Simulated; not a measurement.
# C2H5AlFN: molecular dynamics (part 1 of 2)

System: C2H5AlFN.
Method: RKS revPBE-d4/def2-SVP.

The geometry comes from this level: PBE0-D4/def2-TZVP. Figures and captions count atoms from 1; the log counts them from 0 in places.

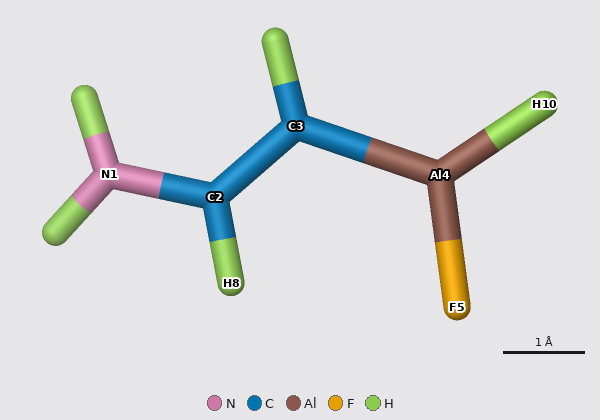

*The structure as given in the input (stick view, seen on its broad side; atoms are numbered from 1 in the order of the input). Sticks mark near contacts.*

Bond lengths as drawn: Al–C 1.89 Å, Al–F 1.66 Å, Al–H 1.58 Å, C–C 1.35 Å, C–H 1.09 Å, C–N 1.36 Å and H–N 1.00 Å.

Input
```yaml
crystal:
  periodic: [false, false, false]
  atoms:
    - {symbol: N, position_ang: [-0.400741, 1.059932, 1.675450]}
    - {symbol: C, position_ang: [-0.409210, 0.287801, 0.560141]}
    - {symbol: C, position_ang: [0.652069, -0.041856, -0.211099]}
    - {symbol: Al, position_ang: [0.427141, -1.181604, -1.706101]}
    - {symbol: F, position_ang: [-1.116036, -1.722838, -1.998587]}
    - {symbol: H, position_ang: [0.431363, 1.565522, 1.923385]}
    - {symbol: H, position_ang: [-1.263002, 1.378693, 2.075343]}
    - {symbol: H, position_ang: [-1.398136, -0.101308, 0.322889]}
    - {symbol: H, position_ang: [1.618475, 0.376333, 0.074712]}
    - {symbol: H, position_ang: [1.541276, -1.671773, -2.713032]}
basis:
  gaussian: {orbitals: def2-SVP}
hamiltonian: {xc: {name: revPBE}, dispersion: d4}
md: {timestep: 1 fs, n_steps: 30, ensemble: nvt_nose_hoover, temperature: 700, initial_velocities: maxwell_boltzmann, seed: 509}
```

Launched with:
```bash
dft run in.yaml --threads 4 --pin off --events-out ev --progress --plain --max-ram 10444MiB
```

What the program printed
```
Functional definition: revPBE
  name "revPBE"
  cite "Zhang & Yang, Phys. Rev. Lett. 80, 890 (1998) doi:10.1103/PhysRevLett.80.890"
  cite "Perdew, Burke & Ernzerhof, Phys. Rev. Lett. 77, 3865 (1996) doi:10.1103/PhysRevLett.77.3865"
  parameter kappa = 1.245
  parameter beta = 0.06672455060314922
  exchange = pbe_x(kappa = kappa, mu = beta*pi^2/3)
  correlation = pbe_c(beta = beta)
1119 factors; their error is unknown
mean field evaluation 1: about -12938.5357 eV, gradient 7.2e1 eV
mean field evaluation 2: about -12902.3576 eV, gradient 1.3e2 eV
mean field evaluation 4: about -12949.5710 eV, gradient 1.9e1 eV
mean field evaluation 8: about -12950.5272 eV, gradient 1.3e-1 eV
mean field evaluation 16: about -12950.4660 eV, gradient 1.9e-3 eV
mean field -12950.46601478 eV, -475.9208479020 hartree, gradient 4.3e-5 eV, S^2 0.000000; 0 other end points of the search recorded, 0 dependent functions left out
the calculation of the forces begins
reference -12950.46606508 eV, -475.9208497505 hartree; 23, 23 occupied and 76, 76 virtual orbitals, 1119 factors
md step     0: t =     0.00 fs  T =   700.0 K  F+E_penalty+E_count = -12951.02454337 eV  E_kin = 0.723856 eV  conserved = -12950.30068738 eV  (30 SCF iters)
these checks for a lower state are left out or cut short: starts, cluster_reference, orbital_swaps, neighbouring_geometries, increment
1119 factors; their error is unknown
mean field -12950.47426880 eV, -475.9211512318 hartree, gradient 2.4e-5 eV, S^2 0.000000; 0 other end points of the search recorded, 0 dependent functions left out
the calculation of the forces begins
reference -12950.47431896 eV, -475.9211530749 hartree; 23, 23 occupied and 76, 76 virtual orbitals, 1119 factors
md step     1: t =     1.00 fs  T =   707.0 K  F+E_penalty+E_count = -12951.03200694 eV  E_kin = 0.731142 eV  conserved = -12950.30086481 eV  (31 SCF iters, 5 dispersion substeps)
[... from here on the SCF iterations and repeated set-up lines of each step are left out, up to the last step ...]
md step     2: t =     2.00 fs  T =   672.5 K  F+E_penalty+E_count = -12950.99604105 eV  E_kin = 0.695438 eV  conserved = -12950.30060204 eV  (31 SCF iters, 5 dispersion substeps)
md step     3: t =     3.00 fs  T =   601.8 K  F+E_penalty+E_count = -12950.92158264 eV  E_kin = 0.622333 eV  conserved = -12950.29925418 eV  (32 SCF iters, 5 dispersion substeps)
md step     4: t =     4.00 fs  T =   515.2 K  F+E_penalty+E_count = -12950.83002693 eV  E_kin = 0.532739 eV  conserved = -12950.29731323 eV  (32 SCF iters, 5 dispersion substeps)
md step     5: t =     5.00 fs  T =   440.1 K  F+E_penalty+E_count = -12950.75117632 eV  E_kin = 0.455119 eV  conserved = -12950.29612643 eV  (32 SCF iters, 5 dispersion substeps)
md step     6: t =     6.00 fs  T =   393.9 K  F+E_penalty+E_count = -12950.70345927 eV  E_kin = 0.407343 eV  conserved = -12950.29625459 eV  (32 SCF iters, 5 dispersion substeps)
md step     7: t =     7.00 fs  T =   375.9 K  F+E_penalty+E_count = -12950.68544683 eV  E_kin = 0.388665 eV  conserved = -12950.29701944 eV  (32 SCF iters, 5 dispersion substeps)
md step     8: t =     8.00 fs  T =   375.2 K  F+E_penalty+E_count = -12950.68526926 eV  E_kin = 0.387962 eV  conserved = -12950.29767735 eV  (33 SCF iters, 5 dispersion substeps)
md step     9: t =     9.00 fs  T =   381.2 K  F+E_penalty+E_count = -12950.69180846 eV  E_kin = 0.394225 eV  conserved = -12950.29812379 eV  (33 SCF iters, 5 dispersion substeps)
md step    10: t =    10.00 fs  T =   386.3 K  F+E_penalty+E_count = -12950.69716764 eV  E_kin = 0.399470 eV  conserved = -12950.29844664 eV  (33 SCF iters, 5 dispersion substeps)
md step    11: t =    11.00 fs  T =   385.0 K  F+E_penalty+E_count = -12950.69573892 eV  E_kin = 0.398122 eV  conserved = -12950.29861199 eV  (32 SCF iters, 5 dispersion substeps)
md step    12: t =    12.00 fs  T =   374.8 K  F+E_penalty+E_count = -12950.68480412 eV  E_kin = 0.387532 eV  conserved = -12950.29854505 eV  (32 SCF iters, 5 dispersion substeps)
md step    13: t =    13.00 fs  T =   356.7 K  F+E_penalty+E_count = -12950.66558297 eV  E_kin = 0.368881 eV  conserved = -12950.29827773 eV  (32 SCF iters, 5 dispersion substeps)
md step    14: t =    14.00 fs  T =   335.5 K  F+E_penalty+E_count = -12950.64283734 eV  E_kin = 0.346952 eV  conserved = -12950.29778257 eV  (32 SCF iters, 5 dispersion substeps)
md step    15: t =    15.00 fs  T =   318.9 K  F+E_penalty+E_count = -12950.62471115 eV  E_kin = 0.329810 eV  conserved = -12950.29713918 eV  (32 SCF iters, 5 dispersion substeps)
md step    16: t =    16.00 fs  T =   316.6 K  F+E_penalty+E_count = -12950.62132338 eV  E_kin = 0.327347 eV  conserved = -12950.29658084 eV  (33 SCF iters, 5 dispersion substeps)
md step    17: t =    17.00 fs  T =   336.5 K  F+E_penalty+E_count = -12950.64132327 eV  E_kin = 0.347938 eV  conserved = -12950.29640370 eV  (33 SCF iters, 5 dispersion substeps)
md step    18: t =    18.00 fs  T =   380.7 K  F+E_penalty+E_count = -12950.68713471 eV  E_kin = 0.393675 eV  conserved = -12950.29697305 eV  (31 SCF iters, 5 dispersion substeps)
md step    19: t =    19.00 fs  T =   440.1 K  F+E_penalty+E_count = -12950.74933560 eV  E_kin = 0.455065 eV  conserved = -12950.29838882 eV  (33 SCF iters, 5 dispersion substeps)
md step    20: t =    20.00 fs  T =   493.9 K  F+E_penalty+E_count = -12950.80572463 eV  E_kin = 0.510708 eV  conserved = -12950.29986125 eV  (33 SCF iters, 5 dispersion substeps)
md step    21: t =    21.00 fs  T =   521.6 K  F+E_penalty+E_count = -12950.83377059 eV  E_kin = 0.539336 eV  conserved = -12950.30010076 eV  (33 SCF iters, 5 dispersion substeps)
md step    22: t =    22.00 fs  T =   518.3 K  F+E_penalty+E_count = -12950.82879351 eV  E_kin = 0.536012 eV  conserved = -12950.29931842 eV  (33 SCF iters, 5 dispersion substeps)
md step    23: t =    23.00 fs  T =   493.3 K  F+E_penalty+E_count = -12950.80145940 eV  E_kin = 0.510075 eV  conserved = -12950.29879795 eV  (33 SCF iters, 5 dispersion substeps)
md step    24: t =    24.00 fs  T =   454.1 K  F+E_penalty+E_count = -12950.76004592 eV  E_kin = 0.469598 eV  conserved = -12950.29871351 eV  (33 SCF iters, 5 dispersion substeps)
md step    25: t =    25.00 fs  T =   403.9 K  F+E_penalty+E_count = -12950.70692936 eV  E_kin = 0.417709 eV  conserved = -12950.29829072 eV  (33 SCF iters, 5 dispersion substeps)
md step    26: t =    26.00 fs  T =   350.0 K  F+E_penalty+E_count = -12950.64925524 eV  E_kin = 0.361889 eV  conserved = -12950.29717743 eV  (32 SCF iters, 5 dispersion substeps)
md step    27: t =    27.00 fs  T =   308.3 K  F+E_penalty+E_count = -12950.60428582 eV  E_kin = 0.318807 eV  conserved = -12950.29597364 eV  (32 SCF iters, 5 dispersion substeps)
md step    28: t =    28.00 fs  T =   295.2 K  F+E_penalty+E_count = -12950.59002389 eV  E_kin = 0.305243 eV  conserved = -12950.29593848 eV  (32 SCF iters, 5 dispersion substeps)
md step    29: t =    29.00 fs  T =   310.2 K  F+E_penalty+E_count = -12950.60643851 eV  E_kin = 0.320748 eV  conserved = -12950.29755018 eV  (32 SCF iters, 5 dispersion substeps)
these checks for a lower state are left out or cut short: starts, cluster_reference, orbital_swaps, neighbouring_geometries, increment
1119 factors; their error is unknown
mean field -12950.08174206 eV, -475.9067261401 hartree, gradient 6.6e-6 eV, S^2 0.000000; 0 other end points of the search recorded, 0 dependent functions left out
the calculation of the forces begins
reference -12950.08179379 eV, -475.9067280410 hartree; 23, 23 occupied and 76, 76 virtual orbitals, 1119 factors
1119 factors; their error is unknown
mean field evaluation 256: about -12895.0703 eV, gradient 1.3e2 eV
mean field -12950.08174206 eV, -475.9067261401 hartree, gradient 1.4e-5 eV, S^2 0.000000; 1 other end points of the search recorded, 0 dependent functions left out
the calculation of the forces begins
reference -12950.08179379 eV, -475.9067280410 hartree; 23, 23 occupied and 76, 76 virtual orbitals, 1119 factors
md step    30: t =    30.00 fs  T =   332.0 K  F+E_penalty+E_count = -12950.62982662 eV  E_kin = 0.343361 eV  conserved = -12950.29911037 eV  (31 SCF iters, 5 dispersion substeps)
```

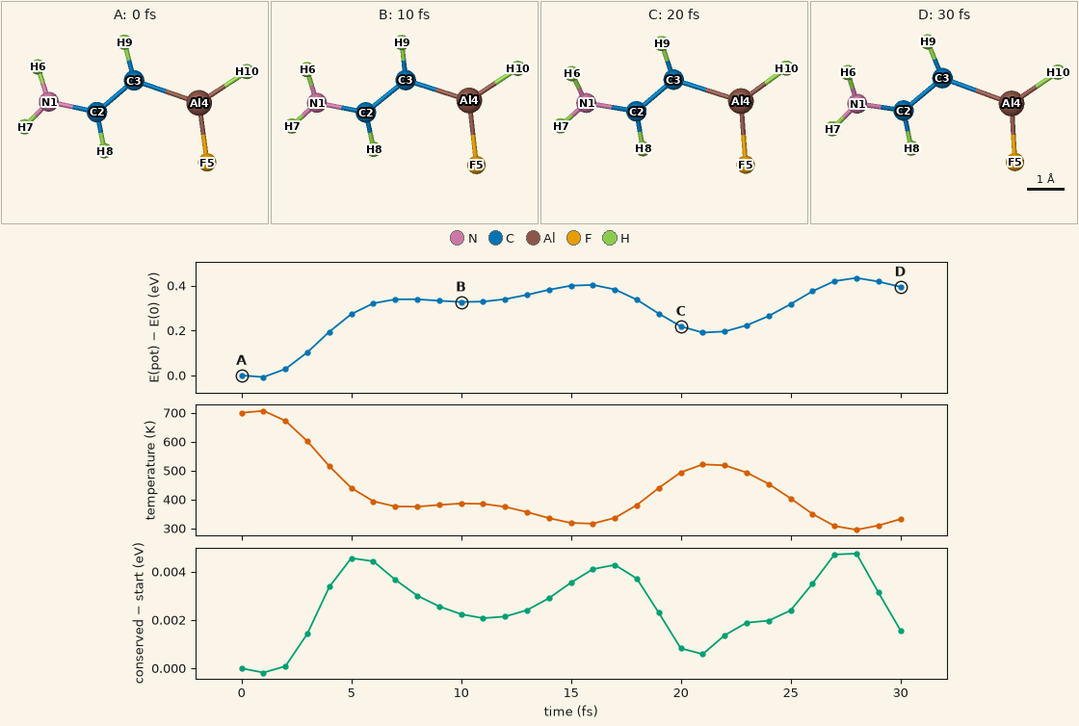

*Frames of the molecular dynamics (ball-and-stick, seen on its broad side) above the curves, on which the letters mark them.*

The trajectory kept here has 31 frames over 30 fs. The temperature starts at 700 K, ranges from 295 to 707 K and averages 392 K over the second half. The potential energy ends 0.395 eV above its first value. The conserved quantity stays within 0.0049 eV. After an unweighted best fit of the last frame on the first, the root-mean-square displacement is 0.26 Å, and H6 has moved furthest (0.44 Å).

```
Total energy: -12950.62987834 eV, -475.9268697769 hartree
Atom 0 at    -0.412045     0.936244     1.768949 Å, force    -0.822123     0.792340     0.762958 eV/Å
Atom 1 at    -0.459250     0.520374     0.498373 Å, force     1.158337    -2.192113    -2.110085 eV/Å
Atom 2 at     0.659260     0.107009    -0.269799 Å, force    -1.445378     0.050044    -0.101418 eV/Å
Atom 3 at     0.444894    -1.265258    -1.756774 Å, force     2.195136     1.892869     1.594647 eV/Å
Atom 4 at    -1.106380    -1.731427    -1.946014 Å, force    -1.859501    -0.662911    -0.435230 eV/Å
Atom 5 at     0.483037     1.016307     2.237082 Å, force     0.094143     0.261138     0.312381 eV/Å
Atom 6 at    -1.286132     1.272461     2.186022 Å, force     0.540623     0.053168     0.286746 eV/Å
Atom 7 at    -1.486531     0.289209     0.149775 Å, force     0.044424     0.178057    -0.075213 eV/Å
Atom 8 at     1.588457     0.488070     0.203769 Å, force     0.311672    -0.402104    -0.258797 eV/Å
Atom 9 at     1.641631    -1.943846    -2.591622 Å, force    -0.217332     0.029513     0.024011 eV/Å
Dipole moment:    -0.062653     0.400685     0.679814 e Å
```

Trajectory as extended XYZ (Å, eV, eV/Å), 31 frames, from step=0 to step=30
```
10
Properties=species:S:1:pos:R:3:forces:R:3 step=0 time_fs=0.0 energy=-12951.02454 temperature=700.0
N    -0.4007    1.0599    1.6755   -0.0319  -0.1525   0.0861
C    -0.4092    0.2878    0.5601   -0.3869   0.1265   0.3030
C     0.6521   -0.0419   -0.2111    0.5152  -0.3352  -0.6187
Al    0.4271   -1.1816   -1.7061    0.7902   0.1819   0.0230
F    -1.1160   -1.7228   -1.9986   -0.9867  -0.3436  -0.1840
H     0.4314    1.5655    1.9234    0.5658   0.3522   0.2057
H    -1.2630    1.3787    2.0753   -0.5890   0.2367   0.3201
H    -1.3981   -0.1013    0.3229   -0.5671  -0.2096  -0.1214
H     1.6185    0.3763    0.0747    0.5172   0.2168   0.1392
H     1.5413   -1.6718   -2.7130    0.1731  -0.0732  -0.1531
10
Properties=species:S:1:pos:R:3:forces:R:3 step=1 time_fs=1.0 energy=-12951.03201 temperature=707.0
N    -0.4028    1.0556    1.6768   -0.3949   0.2517   0.6506
C    -0.4153    0.2954    0.5705    0.6138  -0.3173  -0.8920
C     0.6521   -0.0393   -0.2275    0.0432   0.0600   0.2585
Al    0.4357   -1.1811   -1.7040    0.2294  -0.0879  -0.2217
F    -1.1246   -1.7252   -1.9973   -0.5333  -0.1963  -0.1132
H     0.4448    1.5310    1.9369    0.4782   0.3538   0.2551
H    -1.2746    1.3859    2.0739   -0.1074   0.1064   0.1760
H    -1.3946   -0.0760    0.2988   -0.8135  -0.2752  -0.0928
H     1.6386    0.3494    0.0565    0.2922   0.1913   0.1445
H     1.5475   -1.6738   -2.7094    0.1925  -0.0866  -0.1650
10
Properties=species:S:1:pos:R:3:forces:R:3 step=2 time_fs=2.0 energy=-12950.99604 temperature=672.5
N    -0.4052    1.0514    1.6787   -0.4944   0.8054   1.3125
C    -0.4208    0.3028    0.5802    1.1783  -0.8256  -2.0710
C     0.6522   -0.0367   -0.2438   -0.1889   0.4589   1.0933
Al    0.4444   -1.1805   -1.7020   -0.2754  -0.3666  -0.4871
F    -1.1334   -1.7276   -1.9961   -0.1089  -0.0605  -0.0492
H     0.4628    1.4999    1.9528    0.1054   0.2112   0.2055
H    -1.2873    1.3942    2.0741    0.3924  -0.0438   0.0242
H    -1.3988   -0.0533    0.2739   -0.7422  -0.2215   0.0108
H     1.6615    0.3243    0.0397   -0.0538   0.1312   0.1161
H     1.5556   -1.6766   -2.7073    0.1876  -0.0887  -0.1552
10
Properties=species:S:1:pos:R:3:forces:R:3 step=3 time_fs=3.0 energy=-12950.92158 temperature=601.8
N    -0.4079    1.0477    1.6814   -0.3096   1.2765   1.8690
C    -0.4254    0.3095    0.5883    1.3347  -1.3086  -3.1330
C     0.6521   -0.0337   -0.2591   -0.2787   0.7988   1.8152
Al    0.4530   -1.1802   -1.7002   -0.7153  -0.6422  -0.7597
F    -1.1423   -1.7301   -1.9950    0.2793   0.0614   0.0070
H     0.4818    1.4708    1.9707   -0.3680   0.0401   0.1043
H    -1.2962    1.4020    2.0745    0.7105  -0.1435  -0.0548
H    -1.4102   -0.0327    0.2491   -0.4047  -0.0860   0.1908
H     1.6840    0.3004    0.0241   -0.4070   0.0833   0.0856
H     1.5655   -1.6803   -2.7067    0.1589  -0.0798  -0.1244
10
Properties=species:S:1:pos:R:3:forces:R:3 step=4 time_fs=4.0 energy=-12950.83003 temperature=515.2
N    -0.4108    1.0450    1.6854    0.0504   1.4839   2.1464
C    -0.4289    0.3152    0.5938    1.2541  -1.6451  -3.9409
C     0.6519   -0.0301   -0.2730   -0.3295   1.0416   2.3798
Al    0.4613   -1.1800   -1.6987   -1.0897  -0.9004  -1.0227
F    -1.1510   -1.7326   -1.9938    0.6281   0.1680   0.0548
H     0.4973    1.4420    1.9896   -0.7403  -0.0643   0.0151
H    -1.2984    1.4084    2.0744    0.7581  -0.1554  -0.0302
H    -1.4254   -0.0130    0.2261    0.0301   0.0588   0.3965
H     1.7025    0.2774    0.0092   -0.6720   0.0748   0.0778
H     1.5769   -1.6848   -2.7073    0.1108  -0.0619  -0.0766
10
Properties=species:S:1:pos:R:3:forces:R:3 step=5 time_fs=5.0 energy=-12950.75118 temperature=440.1
N    -0.4136    1.0432    1.6909    0.4664   1.3491   2.0468
C    -0.4315    0.3195    0.5961    1.1078  -1.7451  -4.3733
C     0.6513   -0.0256   -0.2850   -0.4106   1.1711   2.7635
Al    0.4692   -1.1802   -1.6975   -1.4039  -1.1257  -1.2575
F    -1.1595   -1.7350   -1.9926    0.9367   0.2590   0.0943
H     0.5057    1.4127    2.0086   -0.8872  -0.0649  -0.0157
H    -1.2932    1.4134    2.0740    0.5334  -0.0722   0.0923
H    -1.4403    0.0073    0.2069    0.4003   0.1549   0.5620
H     1.7146    0.2550   -0.0049   -0.7937   0.1125   0.1060
H     1.5894   -1.6898   -2.7087    0.0506  -0.0385  -0.0184
10
Properties=species:S:1:pos:R:3:forces:R:3 step=6 time_fs=6.0 energy=-12950.70346 temperature=393.9
N    -0.4162    1.0424    1.6979    0.8203   0.8986   1.5736
C    -0.4331    0.3225    0.5949    0.9979  -1.5818  -4.3749
C     0.6504   -0.0203   -0.2947   -0.5531   1.1850   2.9568
Al    0.4766   -1.1807   -1.6967   -1.6659  -1.3040  -1.4469
F    -1.1674   -1.7372   -1.9914    1.2060   0.3345   0.1258
H     0.5057    1.3827    2.0275   -0.7642   0.0312   0.0342
H    -1.2830    1.4177    2.0745    0.1126   0.0820   0.2748
H    -1.4514    0.0291    0.1930    0.6120   0.1778   0.6408
H     1.7190    0.2338   -0.0180   -0.7521   0.1905   0.1731
H     1.6023   -1.6953   -2.7102   -0.0136  -0.0136   0.0428
10
Properties=species:S:1:pos:R:3:forces:R:3 step=7 time_fs=7.0 energy=-12950.68545 temperature=375.9
N    -0.4182    1.0422    1.7059    0.9667   0.2612   0.8416
C    -0.4339    0.3241    0.5903    0.9666  -1.1853  -3.9654
C     0.6491   -0.0139   -0.3021   -0.7552   1.0906   2.9597
Al    0.4834   -1.1818   -1.6965   -1.8839  -1.4247  -1.5771
F    -1.1747   -1.7393   -1.9900    1.4377   0.3953   0.1498
H     0.4983    1.3530    2.0467   -0.3956   0.1899   0.1627
H    -1.2716    1.4227    2.0776   -0.3352   0.2402   0.4422
H    -1.4567    0.0526    0.1853    0.6288   0.1281   0.6124
H     1.7163    0.2143   -0.0295   -0.5558   0.2957   0.2746
H     1.6151   -1.7008   -2.7113   -0.0740   0.0090   0.0995
10
Properties=species:S:1:pos:R:3:forces:R:3 step=8 time_fs=8.0 energy=-12950.68527 temperature=375.2
N    -0.4195    1.0422    1.7145    0.7917  -0.3581   0.0551
C    -0.4340    0.3248    0.5824    1.0204  -0.6221  -3.2193
C     0.6472   -0.0067   -0.3071   -0.9773   0.9039   2.7833
Al    0.4896   -1.1833   -1.6969   -2.0645  -1.4817  -1.6396
F    -1.1813   -1.7411   -1.9887    1.6338   0.4427   0.1669
H     0.4871    1.3252    2.0674    0.1031   0.3546   0.3337
H    -1.2635    1.4301    2.0850   -0.5853   0.3047   0.4987
H    -1.4559    0.0773    0.1835    0.4493   0.0196   0.4779
H     1.7083    0.1977   -0.0383   -0.2467   0.4100   0.3974
H     1.6272   -1.7063   -2.7115   -0.1244   0.0264   0.1458
10
Properties=species:S:1:pos:R:3:forces:R:3 step=9 time_fs=9.0 energy=-12950.69181 temperature=381.2
N    -0.4203    1.0419    1.7231    0.3744  -0.7675  -0.5677
C    -0.4332    0.3251    0.5719    1.1267   0.0254  -2.2416
C     0.6445    0.0013   -0.3099   -1.1335   0.6507   2.4543
Al    0.4950   -1.1854   -1.6978   -2.2126  -1.4751  -1.6322
F    -1.1871   -1.7428   -1.9872    1.7962   0.4778   0.1776
H     0.4769    1.3007    2.0914    0.5105   0.4540   0.4646
H    -1.2610    1.4404    2.0971   -0.5024   0.2103   0.3893
H    -1.4508    0.1022    0.1862    0.1097  -0.1230   0.2610
H     1.6979    0.1850   -0.0433    0.0916   0.5111   0.5175
H     1.6382   -1.7115   -2.7102   -0.1605   0.0362   0.1772
```

The run behind this (10 atoms in its input) needed 27 s of wall time on 4 threads of Arm Neoverse V2. The host was shared, so the time is rough. The program was a development build.
